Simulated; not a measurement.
# Formation energy and levels of the substitutional impurity Zn_Si in SiO2 (P3_121), part 2 of 2

Wanted: the transition levels of a substitutional impurity in SiO2 (P3_121), from a cell of 72 host atoms with 1 Si taken out and 1 Zn put in.

Place-levels on r2SCAN runs: charge-transition levels and formation energies with image-charge correction and potential alignment at the atomic sites; PAW set soft_1.

So far: Set-up; What was run first.

### 3. place-levels, r2SCAN

A charged cell interacts with its images and the background, and its potential has another zero than the host's. place-levels removes the first by a point-charge model, screened by the static dielectric constant since the ions have relaxed around the charge, and the second by comparing potentials at atoms far from the defect.

The host is a run of the defect-free crystal in the same cutoffs, grids and k-points, so that basis and sampling errors cancel in part in the differences. The host is run in a cell of 9 atoms on a matching mesh. Its band edges are searched through the zone by a band path, so the gap is smaller than, or equal to, that on the mesh. Chemical potentials are energies per atom of Si (diamond) and Zn (hcp), run with the same functional and cutoff.

levels.point.yaml

```yaml
host:
  run: host.point.run
states: [qm2.point.run, qm1_M1.point.run, q0.point.run, q0_M2.point.run, qp1_M1.point.run, qp1_M3.point.run]
geometry_from:
  qm2.point.run: qm2.relax.run
  qm1_M1.point.run: qm1_M1.relax.run
  q0.point.run: q0.relax.run
  q0_M2.point.run: q0_M2.relax.run
  qp1_M1.point.run: qp1_M1.relax.run
  qp1_M3.point.run: qp1_M3.relax.run
  host.point.run: host.relax.run
chemical_potentials:
  Si:
    energy: -639.06578
    dataset: <sha256 of the dataset>
  Zn:
    energy: -3325.676395
    dataset: "<sha256 of the dataset>"
epsilon: [2.49, 2.49, 2.52]
static_epsilon: [4.64, 4.64, 4.86]
vertical:
  - { from: qm2.point.run, to: qm2.point_neutral.run }
  - { from: qm1_M1.point.run, to: qm1_M1.point_neutral.run }
  - { from: qp1_M1.point.run, to: qp1_M1.point_neutral.run }
  - { from: qp1_M3.point.run, to: qp1_M3.point_neutral.run }
```

Command:

```console
dft place-levels levels.point.yaml -- --threads 4 --pin off --max-ram 15073MiB
```

Log:

```text
[... repeated set-up lines and file paths are left out, and long positions are rounded to six places ...]
(+1/0) 0.086 eV above the valence edge, 6.515 eV under the conduction edge
(0/-1) 1.200 eV above the valence edge, 5.402 eV under the conduction edge
(-1/-2) 2.747 eV above the valence edge, 3.855 eV under the conduction edge
formation energy of charge +1: +9.690 eV with the Fermi level at the valence edge
formation energy of charge 0: +9.776 eV with the Fermi level at the valence edge
formation energy of charge -1: +10.976 eV with the Fermi level at the valence edge
formation energy of charge -2: +13.722 eV with the Fermi level at the valence edge
vertical -2 to 0: no energy, since no alignment is typed
  the change from vertical[0].from (qm2.point.run) to vertical[0].to (qm2.point_neutral.run): by its potential at epsilon [2.49, 2.49, 2.52] it stands at 0.259 0.260 0.500, with an rms radius of about 3.3 Å (1.6 1.6 2.3 Å across the planes of the cell's [...]
vertical -1 to 0: no energy, since no alignment is typed
  the change from vertical[1].from (qm1_M1.point.run) to vertical[1].to (qm1_M1.point_neutral.run): by its spins about the atoms it stands at 0.265 0.265 0.500, with an rms radius of about 2.4 Å (1.3 1.3 1.5 Å across the planes of the cell's vectors); [...]
vertical +1 to 0: no energy, since no alignment is typed
  the change from vertical[2].from (qp1_M1.point.run) to vertical[2].to (qp1_M1.point_neutral.run): by its potential at epsilon [2.49, 2.49, 2.52] it stands at 0.335 0.341 0.496, with an rms radius of about 2.3 Å (1.1 1.1 1.7 Å across the planes of the cell's [...]
vertical +1 to 0: no energy, since no alignment is typed
  the change from vertical[3].from (qp1_M3.point.run) to vertical[3].to (qp1_M3.point_neutral.run): by its potential at epsilon [2.49, 2.49, 2.52] it stands at 0.335 0.334 0.502, with an rms radius of about 2.3 Å (1.2 1.2 1.7 Å across the planes of the cell's [...]
  edges by r2scan, gap 6.602 eV; the host is sampled to repeats of 19.68 Å
  the defect's cells are sampled to repeats of 19.68 Å, like sampling
  charge +1: -45401.3338 eV with its correction of +0.346 eV, at epsilon [4.64, 4.64, 4.86], aligned at sites: -0.1016 eV, mean over 31 atomic sites at or beyond 4.92 Å from the defect at [0.2655, 0.2655, 0.5000], with -0.003096 for the charge's moments and [...]
  charge 0: +0.000 eV for its dipole among its images, +0.000 omitted
  charge -1: -45396.0275 eV with its correction of +0.385 eV, at epsilon [4.64, 4.64, 4.86], aligned at sites: +0.0626 eV, mean over 31 atomic sites at or beyond 4.92 Å from the defect at [0.2655, 0.2655, 0.5000], with +0.003213 for the charge's moments and [...]
  charge -2: -45391.2705 eV with its correction of +1.559 eV, at epsilon [4.64, 4.64, 4.86], aligned at sites: +0.1165 eV, mean over 31 atomic sites at or beyond 4.92 Å from the defect at [0.2655, 0.2655, 0.5000], with +0.007815 for the charge's moments and [...]
  charge +1: states[4] (qp1_M1.point.run) stands 0.022 eV higher, with a moment of 1.00 μB against 3.00
  charge 0: states[2] (q0.point.run) stands 0.344 eV higher, with a moment of 0.00 μB against 2.00
  of states[5] (qp1_M3.point.run): its displacements don't fall off away from the defect: farther atoms stand 0.056 Å off the host's places. [...]
  of states[3] (q0_M2.point.run): its displacements don't fall off away from the defect: farther atoms stand 0.046 Å off the host's places. [...]
  of states[1] (qm1_M1.point.run): its alignment with the host at atomic sites is doubtful: the mean over the far sites moves by -0.0564 eV from their farther parts to their nearer, more than 0.05 eV. [...]
  of states[0] (qm2.point.run): it parts from the run at its places by a charge that spreads by about 2.3 Å along one vector (1.9 Å or more is wide), by its potential at epsilon [2.49, 2.49, 2.52], taken for that of held ions (one typed too small widens it), [...]
  of states[4] (qp1_M1.point.run): its displacements don't fall off away from the defect: farther atoms stand 0.057 Å off the host's places. [...]
  of states[2] (q0.point.run): its displacements don't fall off away from the defect: farther atoms stand 0.046 Å off the host's places. [...]
  of vertical[0].from (qm2.point.run): its displacements don't fall off away from the defect: farther atoms stand 0.074 Å off the host's places. [...]
  vertical[0].to (qm2.point_neutral.run): levels filled in part (TS 0.022 eV): its energy is of no whole electron's
  of vertical[0].to (qm2.point_neutral.run): its displacements don't fall off away from the defect: farther atoms stand 0.074 Å off the host's places. [...]
  of vertical[1].from (qm1_M1.point.run): its displacements don't fall off away from the defect: farther atoms stand 0.043 Å off the host's places. [...]
  vertical[1].to (qm1_M1.point_neutral.run): levels filled in part (TS 0.013 eV): its energy is of no whole electron's
  of vertical[1].to (qm1_M1.point_neutral.run): its displacements don't fall off away from the defect: farther atoms stand 0.043 Å off the host's places. [...]
  of vertical[2].from (qp1_M1.point.run): its displacements don't fall off away from the defect: farther atoms stand 0.057 Å off the host's places. [...]
  vertical[2].to (qp1_M1.point_neutral.run): levels filled in part (TS 0.023 eV): its energy is of no whole electron's
  of vertical[2].to (qp1_M1.point_neutral.run): its displacements don't fall off away from the defect: farther atoms stand 0.057 Å off the host's places. [...]
  of vertical[3].from (qp1_M3.point.run): its displacements don't fall off away from the defect: farther atoms stand 0.056 Å off the host's places. [...]
  vertical[3].to (qp1_M3.point_neutral.run): levels filled in part (TS 0.023 eV): its energy is of no whole electron's
  of vertical[3].to (qp1_M3.point_neutral.run): its displacements don't fall off away from the defect: farther atoms stand 0.056 Å off the host's places. [...]
```

It took 0.91 s on 4 threads of Intel Xeon Platinum 8259CL at 2.50GHz (Skylake/Cascade Lake), shared host.

Levels between the charges placed, in eV above the valence top:

```csv
,gap (eV),(+1/0),(0/−1),(−1/−2)
r2SCAN,6.60,0.09,1.20,2.75
```

Corrections by state:

| charge | moment (μB) | image terms and alignment (eV) | band filling (eV) | ε used | over the lowest of its charge, as the program ranks them, band filling apart (eV) |
| --- | --- | --- | --- | --- | --- |
| +1 | 3.0 | 0.346 | - | principal values (4.64, 4.64, 4.86) | 0.000 |
| 0 | 2.0 | 0.000 | - | - | 0.000 |
| −1 | 1.0 | 0.385 | - | principal values (4.64, 4.64, 4.86) | 0.000 |
| −2 | 0.0 | 1.559 | - | principal values (4.64, 4.64, 4.86) | 0.000 |
| +1 | 1.0 | 0.347 | - | principal values (4.64, 4.64, 4.86) | 0.022 |
| 0 | 0.0 | 0.000 | - | - | 0.344 |

The charged structures listed were also run neutral, and place-levels reads from each pair, by the potential or the spins, how wide the charge is by which they differ; that can be the carrier of either run.

```csv
charge,rms radius (Å),spread where it is widest against the cell (Å),wide from (Å),reading
+1,2.3,1.66,1.88,narrow
−1,2.4,1.32,1.48,narrow
−2,3.3,2.31,1.88,wide
```

The neutral runs of these pairs need not share the spin of the lowest neutral state, and very wide values only mean spread over the cell.

From the program's caveats on the states, each cut to its opening words:

- charge +1 (3 μB): its displacements don't fall off away from the defect: farther atoms stand 0.056 Å off the host's places
- charge +1 (3 μB), 0 (2 μB), −1 (1 μB), +1 (1 μB): flagged: stability check not made
- charge 0 (2 μB), 0: its displacements don't fall off away from the defect: farther atoms stand 0.046 Å off the host's places
- charge −1 (1 μB): its alignment with the host at atomic sites is doubtful: the mean over the far sites moves by -0.0564 eV from their farther parts to their nearer, more than [...]
- charge −1 (1 μB): its displacements don't fall off away from the defect: farther atoms stand 0.043 Å off the host's places
- charge −2: it parts from the run at its places by a charge that spreads by about 2.3 Å along one vector (1.9 Å or more is wide), by its potential at epsilon [2.49, 2.49, [...]
- charge −2: its alignment with the host at atomic sites is doubtful: the mean over the far sites moves by -0.1075 eV from their farther parts to their nearer, more than [...]
- charge −2: its displacements don't fall off away from the defect: farther atoms stand 0.074 Å off the host's places
- charge +1 (1 μB): its displacements don't fall off away from the defect: farther atoms stand 0.057 Å off the host's places

The host's formation energy from the elements is -3.018 eV per atom; it sets how far the chemical potentials can move.

Limit set by the element alone; other compounds of these elements are not counted. Chemical potentials from the elements' reference states: O 0.00 eV, Si -9.06 eV, Zn 0.00 eV. Formation energy by charge state (O-rich; gap 6.60 eV):

```
charge  at valence top (eV)  at conduction bottom (eV)  correction included (eV)
    +1                 0.63                       7.24                      0.35
     0                 0.72                       0.72                      0.00
    −1                 1.92                      -4.68                      0.39
    −2                 4.67                      -8.54                      1.56
```

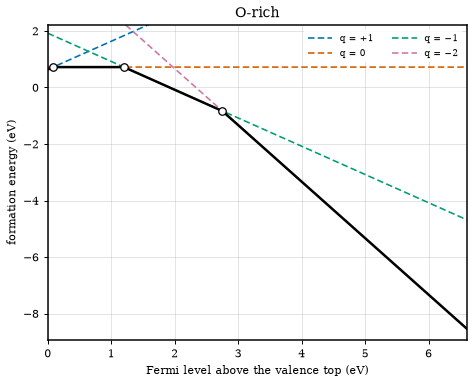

Formation energy against Fermi level; the thick line follows the lowest charge state and circles mark the transition levels.

Limit set by the element alone; other compounds of these elements are not counted. Chemical potentials from the elements' reference states: Si 0.00 eV, O -4.53 eV, Zn 0.00 eV. Formation energy by charge state (Si-rich; gap 6.60 eV):

| charge | at valence top (eV) | at conduction bottom (eV) | correction included (eV) |
| --- | --- | --- | --- |
| +1 | 9.69 | 16.29 | 0.35 |
| 0 | 9.78 | 9.78 | 0.00 |
| −1 | 10.98 | 4.37 | 0.39 |
| −2 | 13.72 | 0.52 | 1.56 |

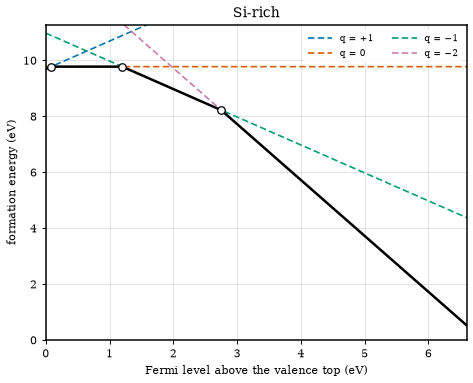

Formation energy against Fermi level; the thick line follows the lowest charge state and circles mark the transition levels.

The charge transition levels (eV, zero at the valence-band top of the host):

|  | conduction bottom | valence top |
| --- | --- | --- |
| Zn_Si | 6.60 | 0.00 |

```csv
,level,energy (eV)
Zn_Si,(+1/0),0.09
Zn_Si,(0/−1),1.20
Zn_Si,(−1/−2),2.75
```

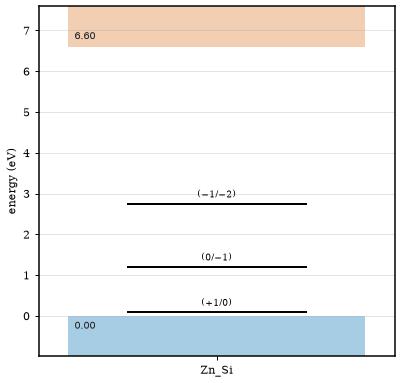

Charge transition levels. Shaded: valence and conduction bands.

### 4. Effect of the sampling

The relaxations' own energies give the levels at their sampling, for comparison.

levels.relax_mesh.yaml

```yaml
host:
  run: host.relax.run
states: [qm2.relax.run, qm1_M1.relax.run, q0.relax.run, q0_M2.relax.run, qp1_M1.relax.run, qp1_M3.relax.run]
chemical_potentials:
  Si:
    energy: -639.06578
    dataset: <sha256 of the dataset>
  Zn:
    energy: -3325.676395
    dataset: "<sha256 of the dataset>"
```

Command:

```console
dft place-levels levels.relax_mesh.yaml -- --threads 4 --pin off --max-ram 15073MiB
```

Log:

```text
(+1/0) 0.091 eV above the valence edge, 6.510 eV under the conduction edge
(0/-1) 1.202 eV above the valence edge, 5.399 eV under the conduction edge
(-1/-2) 2.742 eV above the valence edge, 3.860 eV under the conduction edge
formation energy of charge +1: +9.682 eV with the Fermi level at the valence edge
formation energy of charge 0: +9.773 eV with the Fermi level at the valence edge
formation energy of charge -1: +10.975 eV with the Fermi level at the valence edge
formation energy of charge -2: +13.717 eV with the Fermi level at the valence edge
  edges by r2scan, gap 6.602 eV; the host is sampled to repeats of 14.64 Å
[... the lines on each state left out ...]
```

Run time: 0.27 s. Hardware: 4 threads.

Levels between neighbouring charges, in eV above the valence top:

```
                        gap (eV)  (+1/0)  (0/−1)  (−1/−2)
one point at (¼, ¼, ¼)      6.60    0.09    1.20     2.74
  a 2×2×2 shifted mesh      6.60    0.09    1.20     2.75
```

Going from one point at (¼, ¼, ¼) to a 2×2×2 shifted mesh moves the levels that carry no band-filling term by up to 0.01 eV and formation energies against the elements by up to 0.01 eV.

### 5. What came out

```
gap of the host                                                          : 6.60 eV (r2SCAN)
level (plus 1/0)                                                         : 0.09 eV above the valence top
level (0/minus 1)                                                        : 1.20 eV above the valence top
level (minus 1/minus 2)                                                  : 2.75 eV above the valence top
lowest of the charges placed, just above the valence top (0.02 eV)       : +1
lowest of the charges placed, just below the conduction bottom (0.02 eV) : −2
lowest formation energy at mid-gap of the charges run, O-rich            : -1.93 eV
lowest formation energy at mid-gap of the charges run, Si-rich           : 7.12 eV
```

What this shows: Of the charges placed (−2, −1, 0 and +1), the lowest changes at 0.09 eV (+1/0), 1.20 eV (0/−1) and 2.75 eV (−1/−2) above the valence top, in a gap of 6.60 eV. (+1/0) lies nearer to a band edge than the share of the finite-size correction in it (0.35 eV), and that correction holds for a localised charge alone. (+1/0) lies 0.09 eV from a band edge, less than the doubt on such levels. Charges above +1 and below −2 were not placed, so these runs say nothing of levels that involve them. States placed: +1 at 3 μB and 1 μB; 0 at 2 μB and 0 μB; −1 at 1 μB; −2 at 0 μB. Other spin states or structures, where not listed, weren't placed. Corrections reach 1.6 eV, so the cell is small for these charges and their levels are rough. Zn is taken at its element; compounds, which aren't counted here, bound the chemical potentials and would shift these formation energies. Going from one point at (¼, ¼, ¼) to a 2×2×2 shifted mesh moves the levels that carry no band-filling term by up to 0.01 eV and formation energies against the elements by up to 0.01 eV. The program doubts the alignment of potentials for at least one state, a sign that the cell is small. Limits: r2SCAN makes the gap too small and tends to spread out bound carriers; where a gas molecule sets a chemical potential or the host's formation energy, its binding is uncorrected.

[Logs are printed without paths, hosts, clocks, repeated set-up lines and the standing remarks that a program may print on its own settings, such as how far it seeks lower states.]

[Hosts, paths, dates, database ids (printed as entryN), source tags and the programs' standing remarks are cut or masked in the printed files.]

[Where a table of states has a column of steps, it counts the stored structures, which are thinned; the runs took as many ionic steps or more.]

[A defect's name tells the site on which it was built; relaxed atoms can leave that site.]

[For some hosts the program warned that the k-mesh of the response run may be too coarse for force constants and the static dielectric constant; such warnings are not shown here.]
